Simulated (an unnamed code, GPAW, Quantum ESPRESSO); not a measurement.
# Angle-resolved view of bilayer GaSe, part 4 of 7

Wanted: the bands by layer, the work function or ionisation potential, and valence spectra of bilayer GaSe.

From the literature, measured:
- Band energy, valence band maximum against Fermi level, 3 tetralayers: -1.3 eV (ARPES, 60 eV photons; MBE grown on bilayer graphene; 300 K; relative to Fermi level, so depends on doping and band alignment with the graphene substrate). “Tunable Quasiparticle Band Gap in Few Layer GaSe/graphene Van der Waals Heterostructures”, 2017, arxiv:1707.01288.

unnamed code, Quantum ESPRESSO 7.5 and GPAW 26.7.0; DFT, PBE, plane-wave PAW, default files, scalar-relativistic (the session's first sound run).

So far. Step 4 (Layer-resolved bands, DOS and potential): The largest force component on a free atom is 0.083 eV/Å. The relaxation held a dispersion term that this run leaves out, so the two needn't agree; the term doesn't enter the levels. Step 6 (With spin–orbit coupling): The path shows an indirect gap of 1.67 eV (valence top between K and Γ, conduction bottom at Γ). The least direct gap is 1.70 eV.

## (7) Quantum ESPRESSO: self-consistent run

This step: DFT, PBE, plane waves, ultrasoft GBRV pseudopotentials, scalar-relativistic (Quantum ESPRESSO 7.5).

The main run's cell is run in Quantum ESPRESSO, with other potentials, to see which digits hang on the program.

scf.in reads:

```
&control
  calculation = 'scf'
  prefix = 'pes'
  outdir = './tmp'
  pseudo_dir = './pp'
  tprnfor = .true.
/
&system
  ibrav = 0
  nat = 8
  ntyp = 2
  ecutwfc = 40.0
  ecutrho = 200.0
  occupations = 'smearing'
  nbnd = 62
  smearing = 'fd'
  degauss = 0.00147
/
&electrons
  conv_thr = 4.8e-08
  mixing_beta = 0.3
  electron_maxstep = 120
  mixing_mode = 'local-TF'
/
ATOMIC_SPECIES
Se 78.9710 se_pbe_v1.uspp.F.UPF
Ga 69.7230 ga_pbe_v1.4.uspp.F.UPF
CELL_PARAMETERS angstrom
 3.742000000 0.000000000 0.000000000
 -1.871000000 3.240667061 0.000000000
 0.000000000 0.000000000 27.735200000
ATOMIC_POSITIONS crystal
Se 0.333333333 0.666666667 0.731311617
Ga 0.666666667 0.333333333 0.688227336
Ga 0.666666667 0.333333333 0.600159644
Se 0.333333333 0.666666667 0.557194590
Se 0.666666667 0.333333333 0.442805410
Ga 0.333333333 0.666666667 0.399840356
Ga 0.333333333 0.666666667 0.311772664
Se 0.666666667 0.333333333 0.268688383
K_POINTS automatic
12 12 1 0 0 0
```

Launch:

```bash
$ OMP_NUM_THREADS=1 mpirun -n 8 pw.x -nk 8 -in scf.in > scf.out
```

Log:

```text
Program PWSCF v.7.5 starts

     This program is part of the open-source Quantum ESPRESSO suite
     for quantum simulation of materials; please cite
         "P. Giannozzi et al., J. Phys.:Condens. Matter 21 395502 (2009);
         "P. Giannozzi et al., J. Phys.:Condens. Matter 29 465901 (2017);
         "P. Giannozzi et al., J. Chem. Phys. 152 154105 (2020);
          URL
     in publications or presentations arising from this work. More details at

     Parallel version (MPI & OpenMP), running on       8 processor cores
     Number of MPI processes:                 8
     Threads/MPI process:                     1

     MPI processes distributed on     1 nodes
     149592 MiB available memory on the printing compute node when the environment starts

     Current dimensions of program PWSCF are:
     Max number of different atomic species (ntypx) = 10
     Max number of k-points (npk) =  40000
     Max angular momentum in pseudopotentials (lmaxx) =  4
     Message from routine setup:
     using ibrav=0 with symmetry is DISCOURAGED, use correct ibrav instead

     K-points division:     npool     =       8
     Subspace diagonalization in iterative solution of the eigenvalue problem:
     a serial algorithm will be used

     G-vector sticks info
     --------------------
     sticks:   dense  smooth     PW     G-vecs:    dense   smooth      PW
     Sum         685     559    163               108331    77677   12721

     Using Slab Decomposition

     bravais-lattice index     =            0
     lattice parameter (alat)  =       7.0714  a.u.
     unit-cell volume          =    2269.6877 (a.u.)^3
     number of atoms/cell      =            8
     number of atomic types    =            2
     number of electrons       =       100.00
     number of Kohn-Sham states=           62
     kinetic-energy cutoff     =      40.0000  Ry
     charge density cutoff     =     200.0000  Ry
     scf convergence threshold =      4.8E-08
     mixing beta               =       0.3000
     number of iterations used =            8  local-TF  mixing
     Exchange-correlation=  SLA  PW   PBX  PBC
                           (   1   4   3   4   0   0   0)

     celldm(1)=   7.071355  celldm(2)=   0.000000  celldm(3)=   0.000000
     celldm(4)=   0.000000  celldm(5)=   0.000000  celldm(6)=   0.000000

     crystal axes: (cart. coord. in units of alat)
               a(1) = (   1.000000   0.000000   0.000000 )
               a(2) = (  -0.500000   0.866025   0.000000 )
               a(3) = (   0.000000   0.000000   7.411865 )

     reciprocal axes: (cart. coord. in units 2 pi/alat)
               b(1) = (  1.000000  0.577350 -0.000000 )
               b(2) = (  0.000000  1.154701  0.000000 )
               b(3) = (  0.000000 -0.000000  0.134919 )

     PseudoPot. # 1 for Se read from file:
     ./pp/se_pbe_v1.uspp.F.UPF
     Pseudo is Ultrasoft + core correction, Zval =  6.0
     Generated by new atomic code, or converted to UPF format
     Using radial grid of  877 points,  6 beta functions with:
                l(1) =   0
                l(2) =   0
                l(3) =   1
                l(4) =   1
                l(5) =   2
                l(6) =   2
     Q(r) pseudized with  8 coefficients,  rinner =    1.300   1.300   1.300
                                                       1.300   1.300

     PseudoPot. # 2 for Ga read from file:
     ./pp/ga_pbe_v1.4.uspp.F.UPF
     Pseudo is Ultrasoft + core correction, Zval = 19.0
     Generated by new atomic code, or converted to UPF format
     Using radial grid of  871 points,  6 beta functions with:
                l(1) =   0
                l(2) =   0
                l(3) =   1
                l(4) =   1
                l(5) =   2
                l(6) =   2
     Q(r) pseudized with  8 coefficients,  rinner =    1.250   1.250   1.250
                                                       1.250   1.250

     atomic species   valence    mass     pseudopotential
     Se                6.00    78.97100     Se( 1.00)
     Ga               19.00    69.72300     Ga( 1.00)

     12 Sym. Ops., with inversion, found

   Cartesian axes

     site n.     atom                  positions (alat units)
         1        Se     tau(   1) = (  -0.0000000   0.5773503   5.4203832  )
         2        Ga     tau(   2) = (   0.5000000   0.2886751   5.1010483  )
         3        Ga     tau(   3) = (   0.5000000   0.2886751   4.4483024  )
         4        Se     tau(   4) = (  -0.0000000   0.5773503   4.1298513  )
         5        Se     tau(   5) = (   0.5000000   0.2886751   3.2820141  )
         6        Ga     tau(   6) = (  -0.0000000   0.5773503   2.9635629  )
         7        Ga     tau(   7) = (  -0.0000000   0.5773503   2.3108170  )
         8        Se     tau(   8) = (   0.5000000   0.2886751   1.9914821  )

     number of k points=    19  Fermi-Dirac smearing, width (Ry)=  0.0015
                       cart. coord. in units 2pi/alat
        k(    1) = (   0.0000000   0.0000000   0.0000000), wk =   0.0138889
        k(    2) = (   0.0000000   0.0962250   0.0000000), wk =   0.0833333
        k(    3) = (   0.0000000   0.1924501   0.0000000), wk =   0.0833333
        k(    4) = (   0.0000000   0.2886751   0.0000000), wk =   0.0833333
        k(    5) = (   0.0000000   0.3849002   0.0000000), wk =   0.0833333
        k(    6) = (   0.0000000   0.4811252   0.0000000), wk =   0.0833333
        k(    7) = (   0.0000000  -0.5773503   0.0000000), wk =   0.0416667
        k(    8) = (   0.0833333   0.1443376   0.0000000), wk =   0.0833333
        k(    9) = (   0.0833333   0.2405626   0.0000000), wk =   0.1666667
        k(   10) = (   0.0833333   0.3367877   0.0000000), wk =   0.1666667
        k(   11) = (   0.0833333   0.4330127   0.0000000), wk =   0.1666667
        k(   12) = (   0.0833333   0.5292377   0.0000000), wk =   0.1666667
        k(   13) = (   0.1666667   0.2886751   0.0000000), wk =   0.0833333
        k(   14) = (   0.1666667   0.3849002   0.0000000), wk =   0.1666667
        k(   15) = (   0.1666667   0.4811252   0.0000000), wk =   0.1666667
        k(   16) = (   0.1666667   0.5773503   0.0000000), wk =   0.0833333
        k(   17) = (   0.2500000   0.4330127   0.0000000), wk =   0.0833333
        k(   18) = (   0.2500000   0.5292377   0.0000000), wk =   0.1666667
        k(   19) = (   0.3333333   0.5773503   0.0000000), wk =   0.0277778

     Dense  grid:   108331 G-vectors     FFT dimensions: (  32,  32, 240)

     Smooth grid:    77677 G-vectors     FFT dimensions: (  30,  30, 216)

[...]
ethr =  1.19E-08,  avg # of iterations =  2.0

     negative rho (up, down):  3.982E-04 0.000E+00

     total energy              =   -1836.11329484 Ry
     estimated scf accuracy    <       0.00000404 Ry

     iteration # 15     ecut=    40.00 Ry     beta= 0.30
     Davidson diagonalization with overlap
     ethr =  4.04E-09,  avg # of iterations =  2.0

     negative rho (up, down):  4.114E-04 0.000E+00

     total energy              =   -1836.11329610 Ry
     estimated scf accuracy    <       0.00000075 Ry

     iteration # 16     ecut=    40.00 Ry     beta= 0.30
     Davidson diagonalization with overlap
     ethr =  7.48E-10,  avg # of iterations =  2.0

     negative rho (up, down):  4.501E-04 0.000E+00

     total energy              =   -1836.11329615 Ry
     estimated scf accuracy    <       0.00000016 Ry

     iteration # 17     ecut=    40.00 Ry     beta= 0.30
     Davidson diagonalization with overlap
     ethr =  1.61E-10,  avg # of iterations =  2.1

     negative rho (up, down):  4.601E-04 0.000E+00

     total energy              =   -1836.11329619 Ry
     estimated scf accuracy    <       0.00000010 Ry

     iteration # 18     ecut=    40.00 Ry     beta= 0.30
     Davidson diagonalization with overlap
     ethr =  9.90E-11,  avg # of iterations =  2.0

     negative rho (up, down):  4.614E-04 0.000E+00

     End of self-consistent calculation

          k = 0.0000 0.0000 0.0000 (  9675 PWs)   bands (ev):

   -92.6989 -92.6989 -92.6988 -92.6988 -92.6819 -92.6819 -92.6818 -92.6818
   -92.6582 -92.6581 -92.6355 -92.6354 -13.2800 -13.2797 -13.1497 -13.1497
   -13.1496 -13.1496 -13.0880 -13.0880 -13.0880 -13.0880 -13.0756 -13.0756
   -13.0756 -13.0756 -12.9486 -12.9416 -12.9349 -12.9349 -12.9348 -12.9348
   -12.4116 -12.2815 -12.1381 -12.0459  -5.2348  -5.0200  -2.7174  -2.1546
     0.4826   0.4826   0.5040   0.5759   0.5759   0.6536   0.6536   0.7004
     0.7004   1.2985   3.0237   3.5752   4.1323   4.1829   5.8810   5.8810
     5.9284   5.9284   6.3105   6.4795   7.2672   7.3589

          k = 0.0000 0.0962 0.0000 (  9635 PWs)   bands (ev):

   -92.6988 -92.6988 -92.6988 -92.6988 -92.6818 -92.6818 -92.6817 -92.6817
   -92.6582 -92.6581 -92.6355 -92.6354 -13.2806 -13.2800 -13.1733 -13.1706
   -13.1490 -13.1490 -13.1087 -13.1065 -13.0857 -13.0857 -13.0839 -13.0838
   -13.0728 -13.0727 -12.9643 -12.9611 -12.9353 -12.9353 -12.9053 -12.9042
   -12.3239 -12.1966 -12.0605 -11.9705  -5.1863  -4.9852  -2.6914  -2.1958
    -0.1417  -0.0131   0.0847   0.1279   0.3565   0.4559   0.5425   0.5969
     0.7314   1.3491   3.5395   3.9494   4.5665   4.6302   5.5463   5.6383
     6.0169   6.0529   6.4021   6.5756   6.9935   7.1594

          k = 0.0000 0.1925 0.0000 (  9660 PWs)   bands (ev):

   -92.6989 -92.6989 -92.6988 -92.6988 -92.6818 -92.6818 -92.6818 -92.6818
   -92.6582 -92.6581 -92.6354 -92.6354 -13.2865 -13.2847 -13.2173 -13.2121
[...]
6.2928   6.3049   6.4163   6.6192   6.8450   7.0765

          k = 0.0000 0.2887 0.0000 (  9692 PWs)   bands (ev):

[...]
6.3022   6.4282   6.5156   6.6015   7.1580   7.3077

          k = 0.0000 0.3849 0.0000 (  9678 PWs)   bands (ev):

[...]
5.9769   6.2451   6.4131   6.5701   7.7036   7.7543

          k = 0.0000 0.4811 0.0000 (  9698 PWs)   bands (ev):

[...]
5.6817   5.8464   6.3489   6.5464   8.1208   8.3361

          k = 0.0000-0.5774 0.0000 (  9724 PWs)   bands (ev):

[...]
5.5844   5.6986   6.3186   6.5289   8.0724   8.8827

          k = 0.0833 0.1443 0.0000 (  9671 PWs)   bands (ev):

[...]
6.3238   6.3334   6.4611   6.6483   6.8489   7.0835

          k = 0.0833 0.2406 0.0000 (  9677 PWs)   bands (ev):

[...]
6.3852   6.4761   6.5598   6.7391   7.0615   7.2707

          k = 0.0833 0.3368 0.0000 (  9695 PWs)   bands (ev):

[...]
6.1620   6.2415   6.3819   6.6035   7.4631   7.6318

          k = 0.0833 0.4330 0.0000 (  9695 PWs)   bands (ev):

[...]
5.9510   6.0430   6.1697   6.3688   8.1211   8.1641

          k = 0.0833 0.5292 0.0000 (  9720 PWs)   bands (ev):

[...]
5.7533   5.7767   6.2179   6.3211   8.2874   8.3406

          k = 0.1667 0.2887 0.0000 (  9665 PWs)   bands (ev):

[...]
6.6380   6.6835   6.7255   7.0057   7.2403   7.2918

          k = 0.1667 0.3849 0.0000 (  9696 PWs)   bands (ev):

[...]
6.5967   6.6640   6.7703   6.8009   7.6161   7.8577

          k = 0.1667 0.4811 0.0000 (  9715 PWs)   bands (ev):

[...]
6.4036   6.4631   6.5382   6.6502   7.8365   8.1908

          k = 0.1667 0.5774 0.0000 (  9749 PWs)   bands (ev):

[...]
6.3020   6.4021   6.5072   6.5442   7.7381   8.2176

          k = 0.2500 0.4330 0.0000 (  9697 PWs)   bands (ev):

[...]
6.6231   7.0380   7.2596   7.2764   7.9779   8.3238

          k = 0.2500 0.5292 0.0000 (  9733 PWs)   bands (ev):

[...]
-0.2693  -0.1839   3.5799   3.8435   4.2063   4.4212   5.4909   5.7693
     6.3557   6.9200   7.3545   7.4953   8.3596   8.4732

          k = 0.3333 0.5774 0.0000 (  9741 PWs)   bands (ev):

   -92.6992 -92.6991 -92.6991 -92.6990 -92.6821 -92.6821 -92.6821 -92.6821
   -92.6582 -92.6582 -92.6353 -92.6353 -13.3687 -13.3687 -13.2888 -13.2888
   -13.2416 -13.2416 -13.1636 -13.1634 -13.0866 -13.0866 -13.0621 -13.0621
   -13.0395 -13.0395 -12.9638 -12.9638 -12.9611 -12.9609 -12.8178 -12.8178
   -10.6623 -10.6623 -10.5673 -10.5673  -5.5215  -5.5215  -4.5299  -4.5299
    -2.9021  -2.7716  -2.4862  -2.3602  -1.1711  -1.1711  -0.6348  -0.6348
    -0.2947  -0.2947   3.3815   3.6980   4.3707   4.3707   5.7066   5.7066
     6.1311   6.8506   7.9210   7.9210   9.2768   9.2769

     the Fermi energy is     2.2785 ev

!    total energy              =   -1836.11329621 Ry
     estimated scf accuracy    <          2.3E-09 Ry
     smearing contrib. (-TS)   =       0.00000000 Ry
     internal energy E=F+TS    =   -1836.11329621 Ry

     The total energy is F=E-TS. E is the sum of the following terms:
     one-electron contribution =   -7150.03447488 Ry
     hartree contribution      =    3588.61915797 Ry
     xc contribution           =    -313.01656161 Ry
     ewald contribution        =    2038.31858232 Ry

     convergence has been achieved in  18 iterations

     negative rho (up, down):  4.614E-04 0.000E+00

     Forces acting on atoms (cartesian axes, Ry/au):

     atom    1 type  1   force =     0.00000000    0.00000000    0.00404941
     atom    2 type  2   force =    -0.00000000    0.00000000    0.00232236
     atom    3 type  2   force =     0.00000000   -0.00000000    0.00025466
     atom    4 type  1   force =     0.00000000    0.00000000   -0.00019159
     atom    5 type  1   force =     0.00000000    0.00000000    0.00019159
     atom    6 type  2   force =    -0.00000000   -0.00000000   -0.00025466
     atom    7 type  2   force =     0.00000000   -0.00000000   -0.00232236
     atom    8 type  1   force =     0.00000000   -0.00000000   -0.00404941

     Total force =     0.006617     Total SCF correction =     0.000147

     XML data file, charge density, pseudopotentials, collected wavefunctions

     Called by init_run:

     Called by electrons:

     Called by c_bands:

     Called by *egterg:

     Called by h_psi:

     General routines

     Parallel routines

=------------------------------------------------------------------------------=
   JOB DONE.
=------------------------------------------------------------------------------=
```

Numbers from this step:

| Property | Result |
| --- | --- |
| free energy | -24981.5940 eV |
| Fermi energy | 2.279 eV |
| gap on the k-mesh | 1.675 eV |

## (8) Quantum ESPRESSO: planar potential

pp.x writes the bare plus Hartree potential and average.x takes its planar mean, whose flat part in the vacuum is the vacuum level.

pp.in reads:

```
&inputpp
  prefix = 'pes'
  outdir = './tmp'
  filplot = 'v.dat'
  plot_num = 11
/
```

average.in reads:

```
1
v.dat
1.0
400
3
3.779
```

Launch:

```bash
$ OMP_NUM_THREADS=1 pp.x -in pp.in > pp.out
$ OMP_NUM_THREADS=1 average.x < average.in > average.out
```

Log:

```text
[banner, memory and clock lines left out]
Program POST-PROC v.7.5 starts

          URL

     ./tmp/pes.save/

     IMPORTANT: XC functional enforced from input :
     Exchange-correlation= PBE
                           (   1   4   3   4   0   0   0)
     Any further DFT definition will be discarded
     Please, verify this is what you really want

     G-vector sticks info

     negative rho (up, down):  4.614E-04 0.000E+00

     Calling punch_plot, plot_num =  11
     Writing data to file  v.dat
     Message from routine chdens:
     namelist plot not found or invalid, exiting
```

Numbers from this step:

* ionisation potential, upper face: 5.490 eV
* upper vacuum level less the lowest empty level (Kohn–Sham affinity): 3.815 eV
* ionisation potential, lower face: 5.490 eV

The planar mean, electrostatic potential oscillates, so the rows of the table below give means over windows of 2 Å about each position, cut where the curve ends. Its maxima inside the range that stand out by 2 % of the span (Å: eV): 8.2: -7.51, 9.8: 2.49, 11.5: -7.60, 13.9: 4.68, 16.2: -7.60, 17.9: 2.49, 19.6: -7.51. Its minima: 7.5: -12.4, 8.5: -7.95, 11.2: -7.99, 12.2: -12.4, 15.5: -12.4, 16.5: -7.99, 19.2: -7.95, 20.2: -12.4.

From the valence-band maximum. Planar mean, electrostatic potential against z; means over each step:

| z (Å) | planar mean, electrostatic potential (eV) |
| --- | --- |
| 0 | 5.49 |
| 2 | 5.49 |
| 4 | 5.48 |
| 6 | 3.59 |
| 8 | -8.79 |
| 10 | -1.02 |
| 12 | -8.28 |
| 14 | 2.69 |
| 16 | -8.83 |
| 18 | -1.02 |
| 20 | -8.23 |
| 22 | 4.61 |
| 24 | 5.49 |
| 26 | 5.49 |

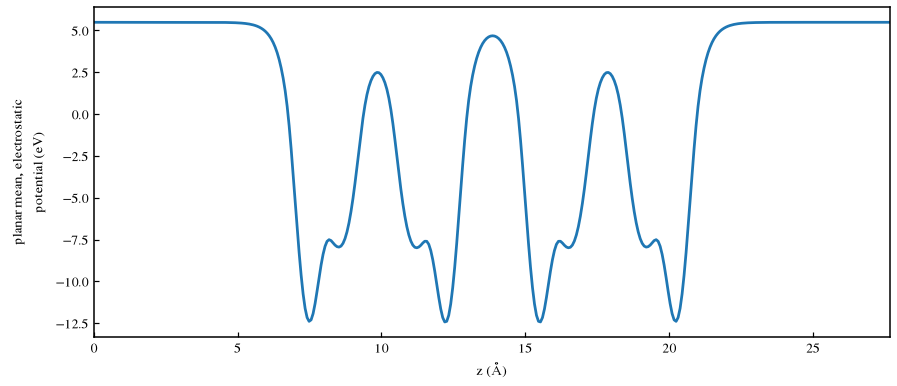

Planar mean, electrostatic potential against z.

(Part 4 of 7 ends here.)

[Logs are printed without paths, hosts, clocks, repeated set-up lines and the standing remarks that a program may print on its own settings, such as how far it seeks lower states.]

[Hosts, paths, dates, database ids (printed as entryN), source tags and the programs' standing remarks are cut or masked in the printed files.]

[Maps of the electrostatic potential energy from the unnamed code leave out the sawtooth potential of an applied field or a dipole correction, so their vacuum need not be flat; work functions include it.]
